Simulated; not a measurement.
Run report: LuGaCoO4, geometry relaxation (part 1 of 3)

LuGaCoO4 (R3m, 7 atoms in the cell), computed with DFT PBEsol, scalar-relativistic, plane waves, PAW, spin-polarised.

The structure derives from a Materials Project entry.

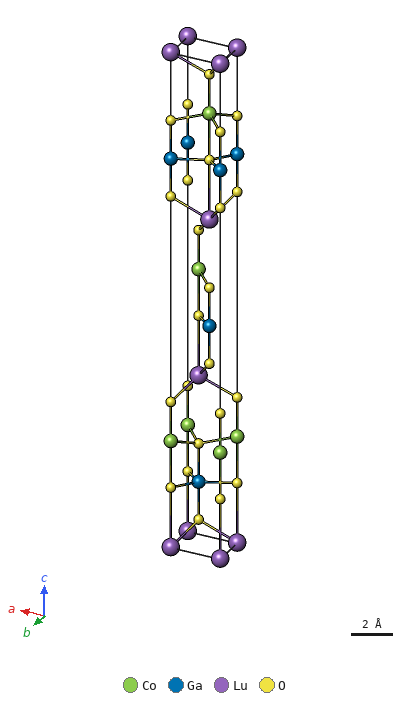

Figure 1. The starting structure (ball-and-stick view of the cell 3 times as large as that of the calculation, set on its symmetry axes, seen at an oblique angle). An atom can appear more than once, as a periodic image.

## The input
```yaml
crystal:
  lattice:
    - [1.71789621, 0.99182784, 8.46687801]
    - [-1.71789621, 0.99182784, 8.46687801]
    - [0.0, -1.98365568, 8.46687801]
  atoms:
    - { symbol: Co, position: [0.784234, 0.784234, 0.784234], spin: 2.64 }
    - { symbol: Ga, position: [0.213719, 0.213719, 0.213719] }
    - { symbol: Lu, position: [0.998516, 0.998516, 0.998516] }
    - { symbol: O, position: [0.705236, 0.705236, 0.705236] }
    - { symbol: O, position: [0.289982, 0.289982, 0.289982] }
    - { symbol: O, position: [0.878258, 0.878258, 0.878258] }
    - { symbol: O, position: [0.136454, 0.136454, 0.136454], spin: 0.24 }
basis:
  ecutwfc: 420
kpoints:
  mp_grid: { grid: [12, 12, 12] }
hamiltonian:
  xc: pbesol
scf:
  occupations: { method: gaussian, width: 0.05 }
  lower_state_search: "off"
output:
  forces: true
  stress: true
  eigenvalues: true
  populations: true
  write_density: true
  write_potential: true
  elf: true
  volumetric_format: npy
magnetization:
  spin_polarized: true
relax:
  adjacent_minimum: "off"
  f_tol: 0.005
  max_steps: 80
  cell: { stress_tol: 0.05 }
```

Run on 8 threads of Arm Neoverse V2, 24 GiB of memory available, shared host.

Launched with:
```bash
dft run input.yaml --threads 8 --pin off --max-ram 14336MiB --backend cpu --events-out ev --progress --plain --runs-dir out
```

## Output
```
basis.fft_grid_basis auto: the FFT boxes are laid along the combinations [[1, -1, 0], [0, 1, 0], [0, -1, 1]] of the cell's own vectors, 3.436, 8.696 and 3.436 Å long. The dense box has 24×60×24 points. Along the cell's own vectors, as sized, it would have 60×60×60, 6.25 times as many. Of the 6 symmetry operations that the crystal satisfies within crystal.symmetry.tolerance (time reversal apart; of a slab, those that keep its plane) the dense box along the cell's own vectors carries 6, and the one as laid loses 4 of those. basis.fft_grid_basis: typed keeps the cell's own vectors: state it where this run's energies or levels are differenced outside the engine with another run's, or held beside a run that keeps those vectors. Those combinations have planes normal to reciprocal vector 3, as the cell's own vectors have. Each planar average written beside output.write_density, output.write_potential has a row for each plane of the box: 24. The volumetric files lie along those combinations, not along the cell's own vectors: a cube or XSF file states them, and fields.json those of NumPy files.
Lu: projections on atomic orbitals take those of the free atom [Kr 4d10] 4f14 5s2 5p6 5d1 6s2, of charge +0.00 (hamiltonian.pseudopotentials.projection_atoms); the dataset's partial waves leave at most 5.1e-5 of an orbital's norm unspanned inside its sphere
Engine: dft, aarch64-unknown-linux-gnu
Pseudopotentials: kind: paw
Pseudopotential: Co, paw, valence charge 17, recommended cutoff 420 eV (normal), Co.paw
Pseudopotential: Ga, paw, valence charge 13, recommended cutoff 420 eV (normal), Ga.paw
Pseudopotential: Lu, paw, valence charge 25, recommended cutoff 420 eV (normal), Lu.paw
Pseudopotential: O, paw, valence charge 6, recommended cutoff 420 eV (normal), O.paw
Functional definition: PBEsol
  exchange = pbesol_x
  correlation = pbesol_c
Crystal: 7 atoms, lattice volume = 86.558 Å³
Basis set: ecut = 420 eV, 1709 PW (Γ), FFT grids on a1−a2, a2, −a2+a3, exchange–correlation on 48×120×48 points (8 copies of the dense FFT grid, shifted against one another)
Bands: 50, of which v1, the nominal top of the filled ones, is band 40 counted from 1 (39 counted from 0)
Symmetry: 6 space group operations
Space group: R3m (ITA 160), of the structure as read, at distance tolerance 4.4e-5 Å
Magnetic group: BNS 160.65 (UNI 1295), of the structure as read, at distance tolerance 4.4e-5 Å
k-points: 189 of 1728 (time reversal used)
Non-local potential: Co, projectors of the file, l = 0: 3, l = 1: 2, l = 2: 3, l = 3: 1
Non-local potential: Ga, projectors of the file, l = 0: 2, l = 1: 2, l = 2: 3, l = 3: 1
Non-local potential: Lu, projectors of the file, l = 0: 3, l = 1: 2, l = 2: 2, l = 3: 3
Non-local potential: O, projectors of the file, l = 0: 2, l = 1: 2, l = 2: 1
PAW form: soft (Blöchl's): semilocal exchange-correlation on the pseudo side does not see the compensation charge
PAW frozen core: Co, regenerated for the run's functional, and the local potential with it (the file was generated under x = pbe(κ = 0.804, μ = 0.2195149727645171), c = pbe(β = 0.06672455060314922))
PAW frozen core: Ga, regenerated for the run's functional, and the local potential with it (the file was generated under x = pbe(κ = 0.804, μ = 0.2195149727645171), c = pbe(β = 0.06672455060314922))
PAW frozen core: Lu, regenerated for the run's functional, and the local potential with it (the file was generated under x = pbe(κ = 0.804, μ = 0.2195149727645171), c = pbe(β = 0.06672455060314922))
PAW frozen core: O, regenerated for the run's functional, and the local potential with it (the file was generated under x = pbe(κ = 0.804, μ = 0.2195149727645171), c = pbe(β = 0.06672455060314922))
PAW one-centre angular grid: Co, 590 points (default); XC on 64 Gauss nodes
PAW one-centre angular grid: Ga, 590 points (default); XC on 64 Gauss nodes
PAW one-centre angular grid: Lu, 590 points (default); XC on 64 Gauss nodes
PAW one-centre angular grid: O, 110 points (default); XC on 64 Gauss nodes
Initial density: superposition of atomic densities (chi_scale 0.1, normalization cell, long waves 6 % of neutral atoms (reshape's long-wave potential 1.06 eV rms, cloud 2.53 Å wide))
Starting moments: Σ|m| = 2.88 μB on 2 of 7 sites
Initial wavefunctions: pseudopotential atomic-orbital guess
Functional: x = pbesol(κ = 0.804, μ = 0.12345679012345678), c = pbesol(β = 0.046)
SCF iter   1: F=—  HF=-25704.259677 eV  |F-HF|=—  |Δ(HF+E_count)|=         —  Δρ=1.99e-1 (↑8.18e-2 ↓1.99e-1)  dr2=7.98e1  dr2_m=4.92e0  M=1.302 μB ∫|m|=1.394 μB  β_m=0.30  ethr=3.10e-3  ⟨swp⟩=5.8  Hψ=83653  notcnv=0  defer=51
preconditioner: auto → Kerker (q_TF=auto, 2.687 Å⁻¹)  [metal: Δε(μ)=0.001 eV  Ē_g=14.745 eV  σ=0.050 eV  W_gap=0.01  n_scr=30 (ndim 8)  ℏωp=33.2 eV  f_vac=0.002  D(μ)=5.12/eV (n_scr^D=50)]
spin=Collinear: Kerker preconditioning applied to the charge; magnetization (m = ρ↑ − ρ↓) channel mixes plain (no charge-response kernel on spin).
SCF iter   2: F=—  HF=-25701.785778 eV  |F-HF|=—  |Δ(HF+E_count)|=    2.47e0  Δρ=2.44e-1 (↑8.65e-2 ↓2.44e-1)  dr2=1.53e2  dr2_m=5.88e0  M=4.043 μB ∫|m|=4.099 μB  β_m=0.30  ethr=3.10e-3  ⟨swp⟩=4.1  Hψ=46450  notcnv=0  defer=1319
SCF iter   3: F=—  HF=-25698.373413 eV  |F-HF|=—  |Δ(HF+E_count)|=    3.41e0  Δρ=3.63e-2 (↑3.63e-2 ↓3.49e-2)  dr2=9.97e0  dr2_m=1.54e-1  M=2.986 μB ∫|m|=2.993 μB  β_m=1.00  ethr=3.10e-3  ⟨swp⟩=3.6  Hψ=52915  notcnv=0  defer=1535
SCF iter   4: F=—  HF=-25697.259722 eV  |F-HF|=—  |Δ(HF+E_count)|=    1.11e0  Δρ=2.27e-2 (↑2.27e-2 ↓2.11e-2)  dr2=6.51e0  dr2_m=2.52e-2  M=2.999 μB ∫|m|=3.025 μB  β_m=0.30  ethr=3.10e-3  ⟨swp⟩=2.4  Hψ=33141  notcnv=0  defer=1597
SCF iter   5: F=—  HF=-25695.958606 eV  |F-HF|=—  |Δ(HF+E_count)|=    1.30e0  Δρ=1.83e-2 (↑1.38e-2 ↓1.83e-2)  dr2=2.36e0  dr2_m=5.36e-2  M=3.002 μB ∫|m|=3.032 μB  β_m=0.30  ethr=3.10e-3  ⟨swp⟩=4.5  Hψ=42643  notcnv=0  defer=1487
SCF iter   6: F=—  HF=-25695.883556 eV  |F-HF|=—  |Δ(HF+E_count)|=   7.51e-2  Δρ=1.20e-2 (↑9.80e-3 ↓1.20e-2)  dr2=1.53e0  dr2_m=3.23e-2  M=3.000 μB ∫|m|=3.029 μB  β_m=0.30  ethr=2.99e-3  ⟨swp⟩=2.5  Hψ=26338  notcnv=0  defer=1367
SCF iter   7: F=—  HF=-25695.649459 eV  |F-HF|=—  |Δ(HF+E_count)|=   2.34e-1  Δρ=1.29e-2 (↑1.18e-2 ↓1.29e-2)  dr2=5.00e-1  dr2_m=2.83e-2  M=3.000 μB ∫|m|=3.026 μB  β_m=0.30  ethr=1.94e-3  ⟨swp⟩=5.1  Hψ=42547  notcnv=0  defer=1267
SCF iter   8: F=—  HF=-25695.517015 eV  |F-HF|=—  |Δ(HF+E_count)|=   1.32e-1  Δρ=1.65e-2 (↑1.64e-2 ↓1.65e-2)  dr2=5.09e-1  dr2_m=1.62e-2  M=3.000 μB ∫|m|=3.020 μB  β_m=0.30  ethr=6.33e-4  ⟨swp⟩=4.4  Hψ=54862  notcnv=0  defer=1416
SCF iter   9: F=—  HF=-25695.513660 eV  |F-HF|=—  |Δ(HF+E_count)|=   3.35e-3  Δρ=6.56e-3 (↑4.76e-3 ↓6.56e-3)  dr2=1.35e-1  dr2_m=1.30e-2  M=3.000 μB ∫|m|=3.022 μB  β_m=0.30  ethr=6.33e-4  ⟨swp⟩=3.8  Hψ=40955  notcnv=0  defer=1378
SCF iter  10: F=—  HF=-25695.527253 eV  |F-HF|=—  |Δ(HF+E_count)|=   1.36e-2  Δρ=4.99e-3 (↑4.99e-3 ↓4.82e-3)  dr2=2.83e-2  dr2_m=1.20e-2  M=3.000 μB ∫|m|=3.022 μB  β_m=0.30  ethr=1.71e-4  ⟨swp⟩=3.7  Hψ=43877  notcnv=0  defer=1432
SCF iter  11: F=—  HF=-25695.517311 eV  |F-HF|=—  |Δ(HF+E_count)|=   9.94e-3  Δρ=4.05e-3 (↑4.04e-3 ↓4.05e-3)  dr2=8.83e-3  dr2_m=1.06e-2  M=3.000 μB ∫|m|=3.023 μB  β_m=0.30  ethr=3.58e-5  ⟨swp⟩=2.5  Hψ=36774  notcnv=0  defer=1440
Mixer restart at iter 11: flushing history
spin-set hold released at iteration 11 (site moments contracting): the magnetisation degrees of freedom join the quasi-Newton model from the next iteration; the mixer history was flushed
SCF iter  12: F=—  HF=-25695.530117 eV  |F-HF|=—  |Δ(HF+E_count)|=   1.28e-2  Δρ=3.98e-3 (↑2.82e-3 ↓3.98e-3)  dr2=4.97e-3  dr2_m=8.20e-3  M=3.000 μB ∫|m|=3.023 μB  β_m=0.60  ethr=1.12e-5  ⟨swp⟩=2.3  Hψ=29254  notcnv=0  defer=1440
SCF iter  13: F=—  HF=-25695.561479 eV  |F-HF|=—  |Δ(HF+E_count)|=   3.14e-2  Δρ=2.38e-3 (↑6.40e-4 ↓2.38e-3)  dr2=2.47e-3  dr2_m=1.29e-3  M=3.000 μB ∫|m|=3.023 μB  β_m=0.80  ethr=6.29e-6  ⟨swp⟩=3.0  Hψ=44537  notcnv=0  defer=1442
SCF iter  14: F=—  HF=-25695.565324 eV  |F-HF|=—  |Δ(HF+E_count)|=   3.84e-3  Δρ=1.42e-3 (↑1.02e-3 ↓1.42e-3)  dr2=3.69e-3  dr2_m=1.95e-4  M=3.000 μB ∫|m|=3.023 μB  β_m=0.70  ethr=3.13e-6  ⟨swp⟩=3.0  Hψ=44159  notcnv=0  defer=1443
SCF iter  15: F=—  HF=-25695.563135 eV  |F-HF|=—  |Δ(HF+E_count)|=   2.19e-3  Δρ=4.79e-4 (↑1.98e-4 ↓4.79e-4)  dr2=8.37e-4  dr2_m=4.34e-5  M=3.000 μB ∫|m|=3.022 μB  β_m=0.77  ethr=3.13e-6  ⟨swp⟩=3.0  Hψ=38926  notcnv=0  defer=1438
SCF iter  16: F=—  HF=-25695.563207 eV  |F-HF|=—  |Δ(HF+E_count)|=   7.16e-5  Δρ=2.32e-4 (↑1.86e-4 ↓2.32e-4)  dr2=4.51e-4  dr2_m=2.43e-6  M=3.000 μB ∫|m|=3.022 μB  β_m=0.87  ethr=1.06e-6  ⟨swp⟩=2.0  Hψ=30292  notcnv=0  defer=1438
SCF iter  17: F=—  HF=-25695.563196 eV  |F-HF|=—  |Δ(HF+E_count)|=   1.10e-5  Δρ=3.64e-4 (↑2.65e-4 ↓3.64e-4)  dr2=4.40e-4  dr2_m=3.69e-6  M=3.000 μB ∫|m|=3.022 μB  β_m=0.72  ethr=5.71e-7  ⟨swp⟩=2.0  Hψ=32305  notcnv=0  defer=1438
SCF iter  18: F=—  HF=-25695.563117 eV  |F-HF|=—  |Δ(HF+E_count)|=   7.88e-5  Δρ=1.13e-4 (↑8.00e-5 ↓1.13e-4)  dr2=8.39e-5  dr2_m=2.31e-6  M=3.000 μB ∫|m|=3.022 μB  β_m=0.79  ethr=5.57e-7  ⟨swp⟩=2.0  Hψ=29996  notcnv=0  defer=1438
SCF iter  19: F=—  HF=-25695.563172 eV  |F-HF|=—  |Δ(HF+E_count)|=   5.53e-5  Δρ=7.98e-5 (↑6.32e-5 ↓7.98e-5)  dr2=4.19e-5  dr2_m=3.35e-7  M=3.000 μB ∫|m|=3.022 μB  β_m=0.85  ethr=1.06e-7  ⟨swp⟩=2.0  Hψ=32328  notcnv=0  defer=1437
SCF iter  20: F=—  HF=-25695.563165 eV  |F-HF|=—  |Δ(HF+E_count)|=   6.74e-6  Δρ=4.36e-5 (↑3.57e-5 ↓4.36e-5)  dr2=7.29e-6  dr2_m=1.27e-7  M=3.000 μB ∫|m|=3.022 μB  β_m=0.85  ethr=5.31e-8  ⟨swp⟩=2.0  Hψ=31380  notcnv=0  defer=1437
SCF iter  21: F=—  HF=-25695.563164 eV  |F-HF|=—  |Δ(HF+E_count)|=   1.61e-6  Δρ=1.68e-5 (↑1.60e-5 ↓1.68e-5)  dr2=1.26e-6  dr2_m=8.84e-9  M=3.000 μB ∫|m|=3.022 μB  β_m=0.84  ethr=9.23e-9  ⟨swp⟩=2.1  Hψ=31915  notcnv=0  defer=1436
SCF iter  22: F=—  HF=-25695.563164 eV  |F-HF|=—  |Δ(HF+E_count)|=   3.36e-8  Δρ=1.12e-5 (↑1.04e-5 ↓1.12e-5)  dr2=6.03e-7  dr2_m=2.83e-9  M=3.000 μB ∫|m|=3.022 μB  β_m=0.90  ethr=1.59e-9  ⟨swp⟩=2.2  Hψ=31444  notcnv=0  defer=1436
SCF iter  23: F=—  HF=-25695.563164 eV  |F-HF|=—  |Δ(HF+E_count)|=   2.65e-8  Δρ=7.57e-6 (↑4.71e-6 ↓7.57e-6)  dr2=1.25e-7  dr2_m=3.67e-9  M=3.000 μB ∫|m|=3.022 μB  β_m=0.90  ethr=7.63e-10  ⟨swp⟩=2.2  Hψ=31142  notcnv=0  defer=1436
SCF iter  24: F=—  HF=-25695.563164 eV  |F-HF|=—  |Δ(HF+E_count)|=   2.37e-8  Δρ=2.95e-6 (↑2.95e-6 ↓2.74e-6)  dr2=2.62e-8  dr2_m=3.21e-10  M=3.000 μB ∫|m|=3.022 μB  β_m=0.76  ethr=1.27e-10  ⟨swp⟩=21.0  Hψ=202668  notcnv=0
iter 25 did not close the SCF: its close was put off until two iterations running show no level that it waits for move by more than its bar (scf_convergence_deferred on its scf_iter line)
SCF iter  25: F=-25695.563164 eV  HF=-25695.563164 eV  |F-HF|=3.41e-8  |Δ(HF+E_count)|=   1.50e-8  Δρ=2.39e-6 (↑2.39e-6 ↓2.33e-6)  dr2=2.16e-8  dr2_m=1.04e-10  M=3.000 μB ∫|m|=3.022 μB  β_m=0.62  ethr=3.32e-11  ⟨swp⟩=10.7  Hψ=147088  notcnv=0
SCF iter  26: F=-25695.563164 eV  HF=-25695.563164 eV  |F-HF|=5.10e-9  |Δ(HF+E_count)|=   7.76e-9  Δρ=1.55e-6 (↑1.13e-6 ↓1.55e-6)  dr2=8.11e-9  dr2_m=1.15e-10  M=3.000 μB ∫|m|=3.022 μB  ethr=2.73e-11  ⟨swp⟩=7.7  Hψ=145842  notcnv=0
SCF 1 converged in 26 iterations: F = -25695.563164 eV  dr2 = 8.11e-9
  greatest PAW one-centre occupation: 1.004 electrons in one spin orbital (limit 2), on the Co atom at site 0 (counted from 0), in its partial waves of l = 1
relax step   1: F+E_penalty+E_count = -25695.56316371 eV  Δ(F+E_penalty+E_count) = +0.000e0 eV  max|allowed force component| = 3.715e-1 eV/Å  Δτ_max = 0.0000 Å  P = -7.141 GPa  Ω = 86.558 Å³  (26 SCF iters, dr2 threshold 1.00e-7 eV, accepted)
Crystal: 7 atoms, lattice volume = 83.766 Å³
Basis set: ecut = 420 eV, 1667 PW (Γ), FFT grids on a1−a2, a2, −a2+a3, exchange–correlation on 48×120×48 points (8 copies of the dense FFT grid, shifted against one another)
Initial density: handed on by an earlier stage of this run
Starting moments: Σ|m| = 2.88 μB on 2 of 7 sites; this step starts from the density that it was given
Initial wavefunctions: those handed on with the density
iter 1 solved again at ethr=4.42e-5 eV; its pass at ethr=3.10e-3 eV (dr2=3.49e-2 eV) is discarded
```

The PBEsol cell relaxation behind this (7 atoms in its input) took 5 min on 8 threads of Arm Neoverse V2. The machine was shared with other jobs. The program was a development build.
